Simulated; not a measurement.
**Run report: GdTiGe, geometry relaxation (part 1 of 3)**

The run: geometry relaxation of GdTiGe (6 atoms in the cell). Method and program: DFT PBE, spin-orbit coupling, plane waves, PAW.

The structure derives from an entry of the Crystallography Open Database. Figures and captions count atoms from 1; the log counts them from 0 in places.

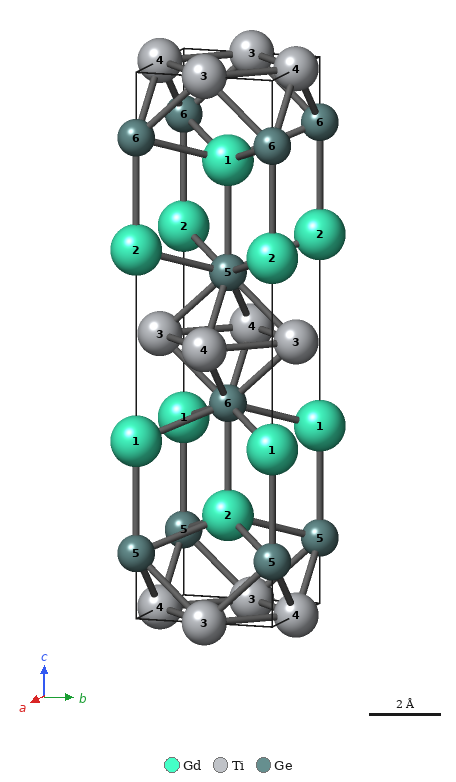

The starting structure (ball-and-stick view of the cell 2 times as large as that of the calculation, set on its symmetry axes, seen slightly off an axis; atoms are numbered from 1 in the order of the input).

**Summary**

```tsv
quantity	value
outcome	converged
space group (tolerance 0.01 Å)	I4/mmm (139)
electrons treated	88
free energy	−32278.4679 eV
Fermi energy	12.938 eV
gap on the k-point mesh	none (metallic)
net moment of the cell	17.40 μB
integrated absolute moment	17.63 μB
pressure	−0.04 GPa
final volume	129.53 Å³
largest force (length of the vector) at the end	under 0.001 eV/Å
final cell	a = 8.337 Å, b = 8.337 Å, c = 8.337 Å, α = 151.75°, β = 151.75°, γ = 40.38°
hardware	4 threads of Intel Xeon @ 2.50GHz (Skylake/Cascade Lake), 32 GiB of memory available, shared host
wall time	13 min (CPU time 50 min)
peak memory	3.3 GiB
```

**Input file**
```yaml
crystal:
  lattice:
    - [-2.0338481818, 2.0338481818, 7.8286476733]
    - [2.0338481818, -2.0338481818, 7.8286476733]
    - [2.0338481818, 2.0338481818, -7.8286476733]
  atoms:
    - { symbol: Gd, position: [0.3248995978, 0.3248995978, 0.0], spin: 7.0, spin_axis: [0.0, 0.0, 1.0] }
    - { symbol: Gd, position: [0.6751004022, 0.6751004022, 0.0], spin: 7.0, spin_axis: [0.0, 0.0, 1.0] }
    - { symbol: Ti, position: [0.5, 0.0, 0.5] }
    - { symbol: Ti, position: [0.0, 0.5, 0.5] }
    - { symbol: Ge, position: [0.119669786, 0.119669786, 0.0] }
    - { symbol: Ge, position: [0.880330214, 0.880330214, 0.0] }
basis:
  ecutwfc: 420
  ecutrho_ratio: 4
kpoints:
  mp_grid: { grid: [10, 10, 10] }
hamiltonian:
  xc: pbe
scf:
  occupations: { method: gaussian, width: 0.05 }
output:
  forces: true
  stress: true
  eigenvalues: true
  populations: true
magnetization:
  noncollinear: true
  spin_orbit: true
relax:
  f_tol: 0.02
  max_steps: 40
  cell: { stress_tol: 0.2, fix: [volume] }
```

Launch command:
```bash
dft run input.yaml --threads 4 --pin off --max-ram 8192MiB --backend cpu --events-out ev --progress --plain --runs-dir out
```

**The program's output**
```
basis.fft_grid_basis auto: the FFT boxes are laid along the combinations [[1, 0, 1], [0, 1, 1], [0, 0, 1]] of the cell's own vectors, 4.068, 4.068 and 8.340 Å long. The dense box has 30×30×60 points. Along the cell's own vectors, as sized, it would have 60×60×60, 4.00 times as many. Of the 8 symmetry operations that the crystal satisfies within crystal.symmetry.tolerance (time reversal apart; of a slab, those that keep its plane) the dense box along the cell's own vectors carries 8, and the one as laid loses 6 of those. basis.fft_grid_basis: typed keeps the cell's own vectors: state it where this run's energies or levels are differenced outside the engine with another run's, or held beside a run that keeps those vectors.
Gd: projections on atomic orbitals take those of the free atom [Kr 4d10] 4f7 5s2 5p6 5d1 6s2, of charge +0.00 (hamiltonian.pseudopotentials.projection_atoms); the dataset's partial waves leave at most 3.2e-4 of an orbital's norm unspanned inside its sphere
band count auto-derived: 112, from the close of a first SCF at 106 (N_el = 88.0; filled up to band 88; 106 by the electrons, moments and atoms)
Engine: dft, x86_64-unknown-linux-gnu
Pseudopotentials: kind: paw_fr
Pseudopotential: Gd, paw_fr, valence charge 18, recommended cutoff 420 eV (normal), Gd.paw#standard-fr
Pseudopotential: Ti, paw_fr, valence charge 12, recommended cutoff 420 eV (normal), Ti.paw#standard-fr
Pseudopotential: Ge, paw_fr, valence charge 14, recommended cutoff 420 eV (normal), Ge.paw#standard-fr
Functional definition: PBE
  parameter kappa = 0.804
  parameter beta = 0.06672455060314922
  exchange = pbe_x(kappa = kappa, mu = beta*pi^2/3)
  correlation = pbe_c(beta = beta)
Crystal: 6 atoms, lattice volume = 129.534 Å³
Basis set: ecut = 420 eV, 2511 PW (Γ), FFT grids on a1+a3, a2+a3, a3, exchange–correlation on 60×60×120 points (8 copies of the dense FFT grid, shifted against one another)
Bands: 106, of which v1, the nominal top of the filled ones, is band 88 counted from 1 (87 counted from 0)
Symmetry: 8 space group operations + 8 with time reversal
Magnetic group: BNS 139.537 (UNI 1197), of the structure as read, at distance tolerance 5.1e-5 Å
k-points: 102 of 1000 (time reversal used)
Projection manifold: j_resolved (fully-relativistic pseudo-atomic orbitals)
Non-local potential: Gd, projectors of the file, l = 0: 3, l = 1: 4, l = 2: 4, l = 3: 6
Non-local potential: Ti, projectors of the file, l = 0: 3, l = 1: 4, l = 2: 6, l = 3: 2
Non-local potential: Ge, projectors of the file, l = 0: 2, l = 1: 4, l = 2: 6, l = 3: 2
PAW form: soft (Blöchl's): semilocal exchange-correlation on the pseudo side does not see the compensation charge
PAW one-centre angular grid: Gd, 590 points (default); XC on 64 Gauss nodes
PAW one-centre angular grid: Ti, 590 points (default); XC on 96 Gauss nodes
PAW one-centre angular grid: Ge, 590 points (default); XC on 64 Gauss nodes
Initial density: superposition of atomic densities (chi_scale 0.1, normalization cell, long waves kept (reshape's long-wave potential 0.15 eV rms))
Starting moments: Σ|m| = 14 μB on 2 of 6 sites
Initial wavefunctions: pseudopotential atomic-orbital guess
Functional: x = pbe(κ = 0.804, μ = 0.2195149727645171), c = pbe(β = 0.06672455060314922)
SCF iter   1: F=—  HF=-32276.554939 eV  |F-HF|=—  |Δ(HF+E_count)|=         —  Δρ=2.25e-1  dr2=1.33e2  dr2_m=9.49e0  ethr=3.10e-3  |M|=1.12e1 ∫|m|=1.14e1 μB  |m|>n=0.0e0 m-floor=0.0e0 τ_xc=6.4e-15 mc-row=0.0e0  β_m=0.30  ⟨swp⟩=5.9  Hψ=54870  notcnv=0
preconditioner: auto → Kerker (q_TF=auto, 2.558 Å⁻¹)  [metal: Δε(μ)=0.000 eV  Ē_g=11.388 eV  σ=0.050 eV  W_gap=0.00  n_scr=42 (ndim 8)  ℏωp=26.9 eV  f_vac=0.000  D(μ)=24.17/eV (n_scr^D=426)]
spin=Noncollinear: Kerker preconditioning applied to the charge; magnetization (m_x, m_y, m_z) channels mix plain (no charge-response kernel on spin).
SCF iter   2: F=—  HF=-32301.485539 eV  |F-HF|=—  |Δ(HF+E_count)|=    2.49e1  Δρ=8.16e-1  dr2=1.30e3  dr2_m=3.92e1  ethr=3.10e-3  |M|=2.75e0 ∫|m|=3.22e0 μB  |m|>n=0.0e0 m-floor=0.0e0 τ_xc=6.4e-3 mc-row=0.0e0  β_m=0.30  ⟨swp⟩=9.1  Hψ=35136  notcnv=0  defer=425
SCF iter   3: F=—  HF=-32274.147128 eV  |F-HF|=—  |Δ(HF+E_count)|=    2.73e1  Δρ=3.08e-1  dr2=2.88e1  dr2_m=2.82e1  ethr=3.10e-3  |M|=1.28e1 ∫|m|=1.31e1 μB  |m|>n=0.0e0 m-floor=0.0e0 τ_xc=3.8e-3 mc-row=0.0e0  β_m=1.00  ⟨swp⟩=4.9  Hψ=31374  notcnv=0  defer=299
SCF iter   4: F=—  HF=-32271.784891 eV  |F-HF|=—  |Δ(HF+E_count)|=    2.36e0  Δρ=1.60e-1  dr2=3.00e0  dr2_m=7.61e0  ethr=3.10e-3  |M|=1.45e1 ∫|m|=1.47e1 μB  |m|>n=0.0e0 m-floor=0.0e0 τ_xc=7.1e-3 mc-row=0.0e0  β_m=1.00  ⟨swp⟩=4.0  Hψ=24432  notcnv=0  defer=150
SCF iter   5: F=—  HF=-32271.003853 eV  |F-HF|=—  |Δ(HF+E_count)|=   7.81e-1  Δρ=3.69e-2  dr2=4.07e0  dr2_m=1.98e-1  ethr=3.10e-3  |M|=1.51e1 ∫|m|=1.53e1 μB  |m|>n=0.0e0 m-floor=0.0e0 τ_xc=7.0e-3 mc-row=0.0e0  β_m=1.00  ⟨swp⟩=4.8  Hψ=34706  notcnv=0  defer=535
SCF iter   6: F=—  HF=-32274.447353 eV  |F-HF|=—  |Δ(HF+E_count)|=    3.44e0  Δρ=3.27e-2  dr2=2.30e0  dr2_m=1.00e-2  ethr=3.10e-3  |M|=1.55e1 ∫|m|=1.57e1 μB  |m|>n=0.0e0 m-floor=0.0e0 τ_xc=7.0e-3 mc-row=0.0e0  β_m=0.30  ⟨swp⟩=4.6  Hψ=23174  notcnv=0  defer=932
Mixer restart at iter 6: flushing history
spin-set hold released at iteration 6 (site moments contracting): the magnetisation degrees of freedom join the quasi-Newton model from the next iteration; the mixer history was flushed
SCF iter   7: F=—  HF=-32276.338231 eV  |F-HF|=—  |Δ(HF+E_count)|=    1.89e0  Δρ=1.21e-2  dr2=2.62e-1  dr2_m=1.03e-2  ethr=2.62e-3  |M|=1.57e1 ∫|m|=1.58e1 μB  |m|>n=0.0e0 m-floor=0.0e0 τ_xc=7.0e-3 mc-row=0.0e0  β_m=0.65  ⟨swp⟩=4.8  Hψ=30185  notcnv=0  defer=965
SCF iter   8: F=—  HF=-32279.200783 eV  |F-HF|=—  |Δ(HF+E_count)|=    2.86e0  Δρ=4.13e-2  dr2=4.90e0  dr2_m=1.41e-2  ethr=2.98e-4  |M|=1.58e1 ∫|m|=1.60e1 μB  |m|>n=0.0e0 m-floor=0.0e0 τ_xc=9.1e-3 mc-row=0.0e0  β_m=0.52  ⟨swp⟩=5.1  Hψ=25485  notcnv=0  defer=1044
SCF iter   9: F=—  HF=-32278.414449 eV  |F-HF|=—  |Δ(HF+E_count)|=   7.86e-1  Δρ=5.82e-3  dr2=4.99e-2  dr2_m=8.86e-3  ethr=2.98e-4  |M|=1.61e1 ∫|m|=1.63e1 μB  |m|>n=0.0e0 m-floor=0.0e0 τ_xc=8.9e-3 mc-row=0.0e0  β_m=0.46  ⟨swp⟩=5.3  Hψ=25509  notcnv=0  defer=1006
SCF iter  10: F=—  HF=-32278.405612 eV  |F-HF|=—  |Δ(HF+E_count)|=   8.84e-3  Δρ=5.16e-3  dr2=7.87e-3  dr2_m=7.92e-3  ethr=5.67e-5  |M|=1.62e1 ∫|m|=1.64e1 μB  |m|>n=0.0e0 m-floor=0.0e0 τ_xc=9.4e-3 mc-row=0.0e0  β_m=0.73  ⟨swp⟩=4.2  Hψ=18692  notcnv=0  defer=933
SCF iter  11: F=—  HF=-32278.417236 eV  |F-HF|=—  |Δ(HF+E_count)|=   1.16e-2  Δρ=4.90e-3  dr2=6.88e-3  dr2_m=7.14e-3  ethr=8.95e-6  |M|=1.65e1 ∫|m|=1.66e1 μB  |m|>n=0.0e0 m-floor=0.0e0 τ_xc=1.1e-2 mc-row=0.0e0  β_m=0.86  ⟨swp⟩=5.4  Hψ=21301  notcnv=0  defer=935
SCF iter  12: F=—  HF=-32278.432002 eV  |F-HF|=—  |Δ(HF+E_count)|=   1.48e-2  Δρ=4.90e-3  dr2=3.35e-3  dr2_m=7.12e-3  ethr=7.82e-6  |M|=1.67e1 ∫|m|=1.69e1 μB  |m|>n=0.0e0 m-floor=0.0e0 τ_xc=1.2e-2 mc-row=0.0e0  β_m=0.93  ⟨swp⟩=3.7  Hψ=21329  notcnv=0  defer=879
SCF iter  13: F=—  HF=-32278.456382 eV  |F-HF|=—  |Δ(HF+E_count)|=   2.44e-2  Δρ=4.07e-3  dr2=2.12e-3  dr2_m=4.92e-3  ethr=3.81e-6  |M|=1.72e1 ∫|m|=1.74e1 μB  |m|>n=0.0e0 m-floor=0.0e0 τ_xc=1.4e-2 mc-row=0.0e0  β_m=0.97  ⟨swp⟩=4.0  Hψ=24227  notcnv=0  defer=858
SCF iter  14: F=—  HF=-32278.466245 eV  |F-HF|=—  |Δ(HF+E_count)|=   9.86e-3  Δρ=2.16e-3  dr2=2.21e-3  dr2_m=1.38e-3  ethr=2.41e-6  |M|=1.75e1 ∫|m|=1.77e1 μB  |m|>n=0.0e0 m-floor=0.0e0 τ_xc=1.6e-2 mc-row=0.0e0  β_m=0.83  ⟨swp⟩=5.2  Hψ=26052  notcnv=0  defer=855
SCF iter  15: F=—  HF=-32278.467118 eV  |F-HF|=—  |Δ(HF+E_count)|=   8.72e-4  Δρ=9.86e-4  dr2=8.94e-4  dr2_m=2.89e-4  ethr=2.41e-6  |M|=1.74e1 ∫|m|=1.76e1 μB  |m|>n=0.0e0 m-floor=0.0e0 τ_xc=1.4e-2 mc-row=0.0e0  β_m=0.83  ⟨swp⟩=3.5  Hψ=21839  notcnv=0  defer=854
SCF iter  16: F=—  HF=-32278.467141 eV  |F-HF|=—  |Δ(HF+E_count)|=   2.34e-5  Δρ=9.30e-4  dr2=4.36e-5  dr2_m=2.57e-4  ethr=1.02e-6  |M|=1.74e1 ∫|m|=1.77e1 μB  |m|>n=0.0e0 m-floor=0.0e0 τ_xc=1.5e-2 mc-row=0.0e0  β_m=0.91  ⟨swp⟩=3.3  Hψ=21265  notcnv=0  defer=855
SCF iter  17: F=—  HF=-32278.467720 eV  |F-HF|=—  |Δ(HF+E_count)|=   5.79e-4  Δρ=3.67e-4  dr2=1.79e-5  dr2_m=4.00e-5  ethr=4.96e-8  |M|=1.74e1 ∫|m|=1.76e1 μB  |m|>n=0.0e0 m-floor=0.0e0 τ_xc=1.5e-2 mc-row=0.0e0  β_m=0.83  ⟨swp⟩=4.0  Hψ=27364  notcnv=0  defer=853
SCF iter  18: F=—  HF=-32278.467783 eV  |F-HF|=—  |Δ(HF+E_count)|=   6.34e-5  Δρ=6.12e-5  dr2=3.64e-6  dr2_m=1.11e-6  ethr=2.03e-8  |M|=1.74e1 ∫|m|=1.76e1 μB  |m|>n=0.0e0 m-floor=0.0e0 τ_xc=1.5e-2 mc-row=0.0e0  β_m=0.92  ⟨swp⟩=3.1  Hψ=20620  notcnv=0  defer=850
SCF iter  19: F=—  HF=-32278.467783 eV  |F-HF|=—  |Δ(HF+E_count)|=   3.10e-7  Δρ=6.34e-5  dr2=1.12e-6  dr2_m=1.19e-6  ethr=4.14e-9  |M|=1.74e1 ∫|m|=1.76e1 μB  |m|>n=0.0e0 m-floor=0.0e0 τ_xc=1.5e-2 mc-row=0.0e0  β_m=0.69  ⟨swp⟩=2.1  Hψ=17580  notcnv=0  defer=851
SCF iter  20: F=—  HF=-32278.467782 eV  |F-HF|=—  |Δ(HF+E_count)|=   1.10e-6  Δρ=7.44e-5  dr2=2.03e-7  dr2_m=1.64e-6  ethr=1.27e-9  |M|=1.74e1 ∫|m|=1.76e1 μB  |m|>n=0.0e0 m-floor=0.0e0 τ_xc=1.5e-2 mc-row=0.0e0  β_m=0.84  ⟨swp⟩=2.1  Hψ=18189  notcnv=0  defer=853
SCF iter  21: F=-32278.467785 eV  HF=-32278.467785 eV  |F-HF|=3.57e-8  |Δ(HF+E_count)|=   2.77e-6  Δρ=4.13e-6  dr2=4.90e-8  dr2_m=5.06e-9  ethr=1.14e-10  |M|=1.74e1 ∫|m|=1.76e1 μB  |m|>n=0.0e0 m-floor=0.0e0 τ_xc=1.5e-2 mc-row=0.0e0  ⟨swp⟩=17.3  Hψ=73309  notcnv=0
SCF 1, on 106 bands, converged in 21 iterations: F = -32278.467785 eV; the run's SCF on all bands comes behind
  greatest PAW one-centre occupation: 0.999 electrons in one spin orbital (limit 2), on the Ti atom at site 3 (counted from 0), in its partial waves of l = 0
Bands: 112, of which v1, the nominal top of the filled ones, is band 88 counted from 1 (87 counted from 0)
Projection manifold: j_resolved (fully-relativistic pseudo-atomic orbitals)
Initial density: handed on by an earlier stage of this run
Starting moments: Σ|m| = 14 μB on 2 of 6 sites; this step starts from the density that it was given
iter 1 solved again at ethr=1.35e-7 eV; its pass at ethr=3.10e-3 eV (dr2=1.19e-4 eV) is discarded
```
